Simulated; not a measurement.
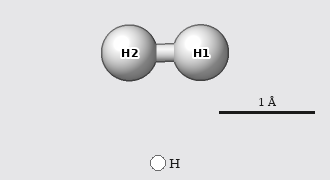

**Figure 1.** The input geometry (ball-and-stick view, seen at a tilt; atoms are numbered from 1 in the order of the input). Bond lengths as drawn: H–H 0.75 Å.

Geometry relaxation, with input and output: H2

System: H2.
Method: RKS PBE0-D4/def2-TZVP.

Figures and captions count atoms from 1; the log counts them from 0 in places.

Input
```yaml
crystal:
  periodic: [false, false, false]
  atoms:
    - {symbol: H, position_ang: [0.613908, 0.340759, -1.638730]}
    - {symbol: H, position_ang: [0.912326, -0.302113, -1.388855]}
basis:
  gaussian: {orbitals: def2-TZVP}
hamiltonian: {xc: pbe0, dispersion: d4}
relax: {f_tol: 0.005, max_steps: 200}
```

Run as:
```bash
dft run in.yaml --threads 2 --pin off --events-out ev --progress --plain --max-ram 4352MiB
```

What the program printed
```
Functional definition: PBE0
  name "PBE0"
  cite "Adamo & Barone, J. Chem. Phys. 110, 6158 (1999) doi:10.1063/1.478522"
  cite "Perdew, Burke & Ernzerhof, Phys. Rev. Lett. 77, 3865 (1996) doi:10.1103/PhysRevLett.77.3865"
  parent pbe
  parameter a = 0.25
  parameter kappa = 0.804
  parameter beta = 0.06672455060314922
  exchange = (1 - a)*pbe_x(kappa = kappa, mu = beta*pi^2/3) + a*exact_x
  correlation = pbe_c(beta = beta)
88 factors; their error is unknown
mean field evaluation 1: about -31.7053 eV, gradient 5.0e0 eV
mean field evaluation 2: about -31.7883 eV, gradient 7.3e-1 eV
mean field evaluation 4: about -31.7881 eV, gradient 5.9e-2 eV
mean field evaluation 8: about -31.7881 eV, gradient 1.7e-5 eV
mean field -31.78813048 eV, -1.1681922482 hartree, gradient 1.7e-5 eV, S^2 0.000000; 0 other end points of the search recorded, 0 dependent functions left out
the calculation of the forces begins
reference -31.78814637 eV, -1.1681928325 hartree; 1, 1 occupied and 11, 11 virtual orbitals, 88 factors
relax step   1: F+E_penalty+E_count = -31.78973900 eV  Δ(F+E_penalty+E_count) = +0.000e0 eV  max|allowed force component| = 1.640e-1 eV/Å  Δτ_max = 0.0000 Å  (15 SCF iters, accepted)
these checks for a lower state are left out or cut short: starts, cluster_reference, orbital_swaps, neighbouring_geometries, increment
88 factors; their error is unknown
mean field evaluation 16: about -31.7887 eV, gradient 8.2e-6 eV
mean field -31.78865261 eV, -1.1682114364 hartree, gradient 8.2e-6 eV, S^2 0.000000; 0 other end points of the search recorded, 0 dependent functions left out
the calculation of the forces begins
reference -31.78866848 eV, -1.1682120194 hartree; 1, 1 occupied and 11, 11 virtual orbitals, 88 factors
relax step   2: F+E_penalty+E_count = -31.79025918 eV  Δ(F+E_penalty+E_count) = -5.202e-4 eV  max|allowed force component| = 2.511e-3 eV/Å  Δτ_max = 0.0027 Å  (18 SCF iters, accepted)
88 factors; their error is unknown
mean field -31.78865261 eV, -1.1682114364 hartree, gradient 8.1e-6 eV, S^2 0.000000; 1 other end points of the search recorded, 0 dependent functions left out
the calculation of the forces begins
reference -31.78866848 eV, -1.1682120194 hartree; 1, 1 occupied and 11, 11 virtual orbitals, 88 factors
Total energy: -31.79027504 eV, -1.1682710596 hartree
Atom 0 at     0.614964     0.338485    -1.637846 Å, force     0.001166    -0.002511     0.000976 eV/Å
Atom 1 at     0.911270    -0.299839    -1.389739 Å, force    -0.001166     0.002511    -0.000976 eV/Å
Dipole moment:     0.000000    -0.000000     0.000000 e Å
```

Trajectory as extended XYZ (Å, eV, eV/Å), 2 frames, from step=1 to step=2
```
2
Properties=species:S:1:pos:R:3:forces:R:3 step=1 energy=-31.78974
H     0.6139    0.3408   -1.6387    0.0761  -0.1640   0.0637
H     0.9123   -0.3021   -1.3889   -0.0761   0.1640  -0.0637
2
Properties=species:S:1:pos:R:3:forces:R:3 step=2 energy=-31.79026
H     0.6150    0.3385   -1.6378    0.0012  -0.0025   0.0010
H     0.9113   -0.2998   -1.3897   -0.0012   0.0025  -0.0010
```

Key numbers

```tsv
quantity	value
outcome	converged
total energy	−31.7903 eV
mean-field energy	−31.7887 eV
dispersion energy	−0.0016 eV
SCF solution under orbital rotations	stable
largest force (length of the vector) at the end	0.003 eV/Å
dipole moment	0.00 D
hardware	2 threads of Arm Neoverse V2, 23 GiB of memory available, shared host
peak memory	0.35 GiB
```

Timing: the PBE0-D4/def2-TZVP relaxation behind this (2 atoms in its input) took 0.15 s of wall time on 2 threads of Arm Neoverse V2. The machine was shared with other jobs. The program was a development build.
